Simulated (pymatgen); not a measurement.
# InNi₃N: X-ray and neutron lines compared

InNi₃N, cubic, space group Pm3̄m (No. 221), a = 3.840 Å (computed by DFT). The two patterns below are simulations from the same structure, for X-rays of 0.4959 Å and neutrons of 2.52 Å (without magnetic scattering). The axis Q = 4π sin θ/λ doesn’t depend on the wavelength, so lines of the same planes stand at the same place.

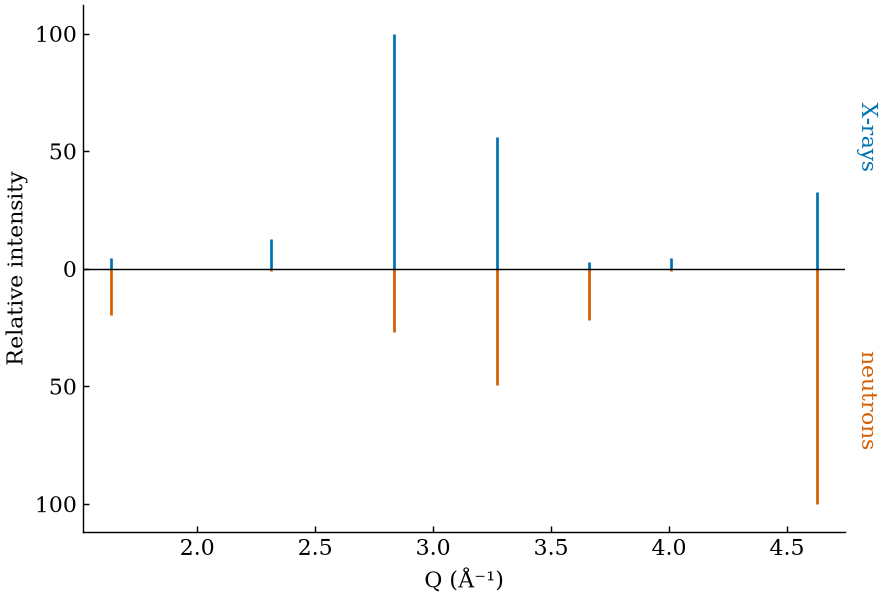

In the range that both cover, (111) (d = 2.217 Å) is the strongest line with X-rays and (220) (d = 1.358 Å) with neutrons. (220) goes from 33 % with X-rays to 100 % with neutrons. (111) goes from 100 % with X-rays to 27 % with neutrons. X-rays scatter from electrons, so In with 49 of them outweighs N with 7, and the atoms' scattering falls off towards high Q. Neutrons scatter from nuclei, without such a fall-off, and with scattering lengths that have nothing to do with the number of electrons: 4.1 fm for In, 10.3 fm for Ni and 9.4 fm for N. The X-ray pattern was computed with B factors of 1.0 to 1.5 Å², the neutron pattern with the atoms at rest. Both patterns are scaled to their strongest line in the range shown; lines under about 1 % are missing. The structure is taken as given: this run doesn't tell whether it is the form that the compound takes at room conditions.

What the underlying runs cost (pymatgen, InNi3N), all on 1 thread of Arm Neoverse V1, shared host:

| run | wall time |
| --- | --- |
| X-ray powder pattern | 1.4 s |
| neutron powder pattern | 1.4 s |
